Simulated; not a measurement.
## MgF2 (Sellaite): G0W0 under other settings

Aim: change settings of a G0W0 run on MgF2 (Sellaite) and see what moves.

Main program and level: unnamed code; G0W0 on PBE, plane waves, PAW.

### 1. Starting point

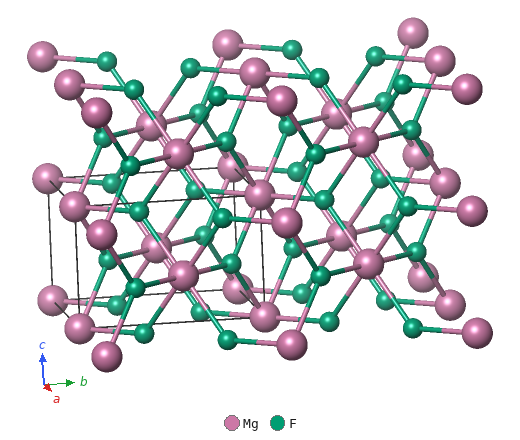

Start, viewed slightly off an axis; magnesium pink, fluorine teal. 2×2×2 cells are drawn. Some periodic images of atoms are drawn too.

The cell and positions come from the Crystallography Open Database and are kept as given unless a step says otherwise. The default PAW set here is soft_2. Its files were made with PBE.

### 2. The base run: 4×4×6 mesh, 194 empty bands, screening to 120 eV

Now the one-shot GW correction: screening in the RPA, then the self-energy of the levels asked for.

The input, input.yaml:

```yaml
crystal:
  lattice:
    - [4.625, 0.0, 0.0]
    - [0.0, 4.625, 0.0]
    - [0.0, 0.0, 3.052]
  atoms:
    - { symbol: Mg, position: [0.0, 0.0, 0.0] }
    - { symbol: Mg, position: [0.5, 0.5, 0.5] }
    - { symbol: F, position: [0.303, 0.303, 0.0] }
    - { symbol: F, position: [0.197, 0.803, 0.5] }
    - { symbol: F, position: [0.697, 0.697, 0.0] }
    - { symbol: F, position: [0.803, 0.197, 0.5] }
kpoints:
  mp_grid: { grid: [4, 4, 6] }
hamiltonian:
  xc: pbe
scf:
  occupations: { method: fixed }
gw:
  n_empty_bands: 194
  ecut_chi: 120
  qp_bands: [v2, c2]
  qp_kpoints: band_edges
  screening: { model: contour_deformation }
```

Launch:

```
> dft run input.yaml --threads 3 --pin off --max-ram 92160MiB --backend cuda --events-out ev --progress --plain --runs-dir out --devices 1 --max-vram 13GiB
```

Numbers of over 12 decimals in the logs are rounded to 6 here.

The program printed:

```text
GPUs: using 1 of 1 available (devices: 1).
Engine: dft, x86_64-unknown-linux-gnu
Pseudopotentials: kind: paw
Pseudopotential: Mg, paw, valence charge 10, recommended cutoff 420 eV (normal), Mg.paw
Pseudopotential: F, paw, valence charge 7, recommended cutoff 420 eV (normal), F.paw
Functional definition: PBE
  parameter kappa = 0.804
  parameter beta = 0.066725
  exchange = pbe_x(kappa = kappa, mu = beta*pi^2/3)
  correlation = pbe_c(beta = beta)
device memory: the entry about to start is reckoned to put 0.8 GiB on a device that reports 59.2 GiB free (of which the cap on the GPU budget leaves the run 13.0 GiB)
GPU FFT provider: cuFFT
GPU libraries: cuBLAS 13.8.2, cuFFT 12.4.0, cuSOLVER 12.3.4
Crystal: 6 atoms, lattice volume = 65.284 Å³
Basis set: ecut = 420 eV, 1259 PW (Γ)
Bands: 30, of which v1, the nominal top of the filled ones, is band 24 counted from 1 (23 counted from 0)
Symmetry: 16 space group operations
Space group: P42/mnm (ITA 136), of the structure as read, at distance tolerance 4.0e-5 Å
k-points: 24 of 96
Non-local potential: Mg, projectors of the file, l = 0: 3, l = 1: 2, l = 2: 1
Non-local potential: F, projectors of the file, l = 0: 2, l = 1: 2, l = 2: 1
PAW form: soft (Blöchl's): semilocal exchange-correlation on the pseudo side does not see the compensation charge
PAW one-centre angular grid: Mg, 110 points (default); XC on 64 Gauss nodes
PAW one-centre angular grid: F, 110 points (default); XC on 64 Gauss nodes
Initial density: superposition of atomic densities (neutral atoms: chi_scale 0, normalization atom), corrected by the library's trained network
Initial wavefunctions: pseudopotential atomic-orbital guess
GPU buffer pool allocated for 24576 grid points (all kernels)
GPU transforms: local potential and band sums: pruned to the plane-wave sphere, on 32×32×24
Functional: x = pbe(κ = 0.804, μ = 0.219515), c = pbe(β = 0.066725)
SCF iter   1: F=—  HF=-7091.069828 eV  |F-HF|=—  |Δ(HF+E_count)|=         —  Δρ=6.77e-4  dr2=1.87e-4  ethr=1.77e-3  ⟨swp⟩=4.0  Hψ=2965  notcnv=0  defer=83
preconditioner: auto → Resta (q_TF=auto, 2.592 Å⁻¹)  ε∞=2.7  [insulator: Δε(μ)=7.128 eV  Ē_g=19.745 eV  n_scr=18 (ndim 8)  ℏωp=26.0 eV  f_vac=0.092  ε∞_Penn≈2.7]
SCF iter   2: F=—  HF=-7091.070166 eV  |F-HF|=—  |Δ(HF+E_count)|=   3.38e-4  Δρ=3.87e-4  dr2=7.58e-5  ethr=3.90e-7  ⟨swp⟩=2.1  Hψ=1522  notcnv=0  defer=94
SCF iter   3: F=—  HF=-7091.070336 eV  |F-HF|=—  |Δ(HF+E_count)|=   1.70e-4  Δρ=1.53e-4  dr2=1.05e-5  ethr=1.58e-7  ⟨swp⟩=2.0  Hψ=1036  notcnv=0  defer=94
SCF iter   4: F=—  HF=-7091.070333 eV  |F-HF|=—  |Δ(HF+E_count)|=   2.16e-6  Δρ=3.47e-5  dr2=7.08e-7  ethr=2.19e-8  ⟨swp⟩=2.0  Hψ=1043  notcnv=0  defer=94
[...]
E_xc         = -380.941260
  E_vxc        = -488.810297  (∫ρ·V_xc dr)
  E_paw        = -1387.886649  (= ΣΔE_a)
  E_vpaw       = -320.713834  (= ΣTr[D̂ρ^β])
  E_aug_tail   = 0.008348  (compensation charges beyond the density's cutoff)
  E_ewald      = -3399.564823
  E_smearing   = -0.000000  (= −TS)
  E_closure    = 0.000000  (closes the sum)
  Σ components = -7091.070335   (vs F -7091.070335, Δ=0.00e0)
--- Band table (eV; the first three rows and the last of 24) ---
  k-point 0: bands = [... 20 lower, 1.7170, 2.1202, 2.1202, 2.4395, 9.5742, 14.7310, 14.7310, 16.2111, ... 2 higher]
  k-point 1: bands = [... 20 lower, 1.2334, 2.0289, 2.0289, 2.3048, 10.3702, 15.3341, 15.3341, 16.5084, ... 2 higher]
  k-point 2: bands = [... 20 lower, 0.8512, 1.7869, 1.7869, 1.9039, 12.1960, 16.0854, 16.6421, 16.6421, ... 2 higher]
  k-point 23: bands = [... 20 lower, 1.8323, 1.8323, 1.9617, 1.9617, 15.7851, 15.7851, 15.7922, 15.7922, ... 2 higher]
--- G₀W₀: contour deformation, 6 samples at zero and on the imaginary axis and 3 off it, 96 q-points, 194 empty bands' worth ---
  eigenvalues of the whole cell's RPA ε∞ on this k-mesh (on a slab, of 1 + 4πα/V) = 1.9321, 1.9321, 1.9644; static W/v taken at q = 0 is 0.514683
  bands read: the sum over 218 bands ends inside a degenerate multiplet in 2 slots, whose members it reads at an even weight; the widest, k=0: bands 218 to 219 (counted from 1) at 1/2 each
  gw.qp_kpoints: band_edges: 13 of 24 stored k-points solved, in 1 pass; an edge of the gap read off the rows below is read off those points alone
    valence top: of the k-points left out ik 18 came nearest to being solved in a further pass, in band 23 (counted from 1, as in the quasiparticle table): it holds the edge there only if its correction is more favourable than any solved in that band by at least 0.490 eV; those differ by 0.171 eV
    conduction bottom: of the k-points left out ik 2 came nearest to being solved in a further pass, in band 25 (counted from 1, as in the quasiparticle table): it holds the edge there only if its correction is more favourable than any solved in that band by at least 2.622 eV; those differ by 0.580 eV
    ik  band        ε_KS         Σx   Σc(E_QP)       V_xc       Z   E_QP_lin       E_QP  E_QP is
     0    23      2.1202   -32.2763     5.2990   -24.3674  0.8204    -0.5441    -0.4897  root
     0    24      2.4395   -32.4744     5.4245   -24.4210  0.8186    -0.2457    -0.1893  root
     0    25      9.5742    -7.4917    -3.1387   -12.1034  0.8946    11.0555    11.0472  root
     0    26     14.7310    -5.7051    -3.4860   -10.8392  0.8891    16.3927    16.3792  root
     1    23      2.0289   -32.1382     5.3124   -24.1901  0.8199    -0.6632    -0.6068  root
     1    24      2.3048   -32.2454     5.4207   -24.1658  0.8184    -0.4126    -0.3540  root
     1    25     10.3702    -8.3238    -3.0695   -12.9784  0.8899    11.9652    11.9553  root
     1    26     15.3341    -6.1629    -3.4952   -11.4038  0.8850    17.0958    17.0798  root
[...]
23    23      1.9617   -31.9679     5.3424   -23.9432  0.8192    -0.7803    -0.7205  root
    23    24      1.9617   -31.9679     5.3424   -23.9432  0.8192    -0.7803    -0.7205  root
    23    25     15.7851    -7.2288    -3.7781   -13.0602  0.8860    17.8604    17.8384  root
    23    26     15.7851    -7.2288    -3.7781   -13.0602  0.8860    17.8604    17.8384  root
[key lines of the parts left out:]
SCF converged after 6 iterations
Free energy (F): -7091.070335 eV
Fermi energy:    2.439549 eV
```

It took 16 s on 1 × NVIDIA H100 80GB HBM3 (shared by 6 runs) with 3 threads of AMD EPYC 7R13 (Zen 3), shared host; peak memory 1.3 GiB.

This step gave:

- bands summed: 218
- RPA ε∞ on this mesh (eigenvalues): 1.932, 1.932, 1.964
- plane waves in the screening matrix: 189
- q-points in the mesh: 96
- G0W0 gap on the mesh: 11.24 eV
- k of the valence top: 0, 0, 0
- k of the conduction bottom: 0, 0, 0
- starting gap on the mesh: 7.135 eV
- Z at the valence top: 0.8186
- Z at the conduction bottom: 0.8946
- least direct G0W0 gap on the computed points: 11.24 eV

The gap on the mesh goes from 7.13 eV to 11.24 eV, a correction of +4.10 eV. Between the two edge states, bare exchange in place of the xc potential would open the gap by 12.67 eV, and correlation takes back 8.56 eV.

### 3. Variant: low screening cutoff

Edit input.yaml of step 2 so:

```diff
@@ -13,3 +13,3 @@
 kpoints:
-  mp_grid: { grid: [4, 4, 6] }
+  mp_grid: { grid: [4, 4, 4] }
 hamiltonian:
@@ -20,3 +20,3 @@
   n_empty_bands: 194
-  ecut_chi: 120
+  ecut_chi: 25
   qp_bands: [v2, c2]
```

The program printed:

```text
GPUs: using 1 of 1 available (devices: 1).
[...]
GPU FFT provider: cuFFT
GPU libraries: cuBLAS 13.8.2, cuFFT 12.4.0, cuSOLVER 12.3.4
Crystal: 6 atoms, lattice volume = 65.284 Å³
Basis set: ecut = 420 eV, 1259 PW (Γ)
Bands: 30, of which v1, the nominal top of the filled ones, is band 24 counted from 1 (23 counted from 0)
[... 1 set-up line as in the run before ...]
[...]
k-points: 18 of 64
[...]
GPU buffer pool allocated for 24576 grid points (all kernels)
[...]
SCF iter   1: F=—  HF=-7091.069299 eV  |F-HF|=—  |Δ(HF+E_count)|=         —  Δρ=6.96e-4  dr2=1.91e-4  ethr=1.77e-3  ⟨swp⟩=4.0  Hψ=2098  notcnv=0  defer=62
[...]
SCF iter   6: F=-7091.069436 eV  HF=-7091.069436 eV  |F-HF|=2.08e-9  |Δ(HF+E_count)|=   2.75e-7  Δρ=5.65e-6  dr2=8.94e-9  ethr=2.08e-10  ⟨swp⟩=7.9  Hψ=2020  notcnv=0
SCF 1 converged in 6 iterations: F = -7091.069436 eV  dr2 = 8.94e-9
[...]
NSCF: frozen V_eff on 18 k-points, pencils in batches of 32, up to order 120
[...]
NSCF: frozen V_eff on 18 k-points
G₀W₀ screening: q 1/18
[... further progress lines ...]
SCF converged after 6 iterations
Free energy (F): -7091.069436 eV
[...]
Internal energy: -7091.069436 eV  (E = F + TS)
E sigma→0 (E₀):  -7091.069436 eV
Fermi energy:    2.439706 eV
[...]
--- Band table (eV; the first three rows and the last of 18) ---
  k-point 0: bands = [... 20 lower, 1.7171, 2.1203, 2.1203, 2.4397, 9.5743, 14.7312, 14.7312, 16.2112, ... 2 higher]
[...]
0    26     14.7312    -5.6978    -3.5864   -10.8391  0.8901    16.2985    16.2861  root
     1    23      1.9215   -31.9690     4.1734   -23.9741  0.8608    -2.0273    -1.9001  root ?
     1    24      2.1366   -31.9509     4.2158   -23.8390  0.8599    -1.8947    -1.7595  root ?
     1    25     11.2089    -8.8139    -3.2911   -13.5799  0.8938    12.6933    12.6837  root
     1    26     15.9636    -6.5281    -3.6651   -11.8825  0.8854    17.6694    17.6529  root
     2    23      1.5896   -31.3355     4.2996   -23.1396  0.8565    -2.4503    -2.3067  root ?
     2    24      1.5896   -31.3355     4.2996   -23.1396  0.8565    -2.4503    -2.3067  root ?
     2    25     14.3105    -8.8818    -3.5399   -14.1809  0.8861    16.0868    16.0698  root
     2    26     14.3105    -8.8818    -3.5399   -14.1809  0.8861    16.0868    16.0698  root
     3    23      2.0780   -32.1740     4.1388   -24.2275  0.8619    -1.8533    -1.7298  root ?
     3    24      2.2939   -32.2208     4.1874   -24.1569  0.8610    -1.7135    -1.5826  root ?
     3    25     10.3159    -8.2670    -3.2646   -12.9171  0.8960    11.7094    11.7014  root
     3    26     13.7436    -7.6676    -3.5108   -12.8073  0.8892    15.3862    15.3725  root
[...]
13    23      1.9511   -31.8832     4.2201   -23.7960  0.8596    -2.0496    -1.9161  root ?
    13    24      1.9511   -31.8832     4.2201   -23.7960  0.8596    -2.0496    -1.9161  root ?
    13    25     13.5258    -8.7910    -3.4793   -13.9617  0.8883    15.2321    15.2172  root
    13    26     13.5258    -8.7910    -3.4793   -13.9617  0.8883    15.2321    15.2172  root
    17    23      1.9619   -31.9700     4.1870   -23.9432  0.8606    -2.0070    -1.8779  root ?
    17    24      1.9619   -31.9700     4.1870   -23.9432  0.8606    -2.0070    -1.8779  root ?
    17    25     15.7852    -7.2283    -3.7140   -13.0602  0.8883    17.9280    17.9030  root
    17    26     15.7852    -7.2283    -3.7140   -13.0602  0.8883    17.9280    17.9030  root
```

Run time: 16 s. Hardware: 1 × NVIDIA H100 80GB HBM3 (shared by 6 runs) with 3 threads; peak memory 1.1 GiB.

Against the base:

| setting | base | variant |
| --- | --- | --- |
| mesh | 4×4×6 | 4×4×4 |
| screening cutoff (eV) | 120 | 25 |

| quantity | variant | base |
| --- | --- | --- |
| starting gap on the mesh | 7.135 | 7.135 |
| G0W0 gap on the mesh | 12.341 | 11.237 |
| least direct G0W0 gap on the computed points | 12.341 | 11.237 |
| Z at the valence top | 0.862 | 0.819 |
| Z at the conduction bottom | 0.898 | 0.895 |

### 4. Summary of results

- base: 11.24 eV, 16 s
- low screening cutoff: 12.34 eV, 16 s

What this shows: Low screening cutoff: the gap moves by +1.10 eV; such settings are too crude to quote. The variant differs from the base in mesh and screening cutoff together, so the change can't be laid to one of them. All runs here use a coarse mesh and modest cutoffs; they test settings and are not final values.

[Paths, hosts, dates, memory and timing lines, banners, echoed tables and standing remarks are left out of the program output.]

[Logs are printed without paths, hosts, clocks, repeated set-up lines and the standing remarks that a program may print on its own settings, such as how far it seeks lower states.]

[Runs of the session that timed out or met a known fault of the program may be left out.]

[Cells called generated may have been cut or substituted from an entry of the Crystallography Open Database or the Materials Project.]

[Hosts, paths, dates, database ids (printed as entryN), source tags and the programs' standing remarks are cut or masked in the printed files.]
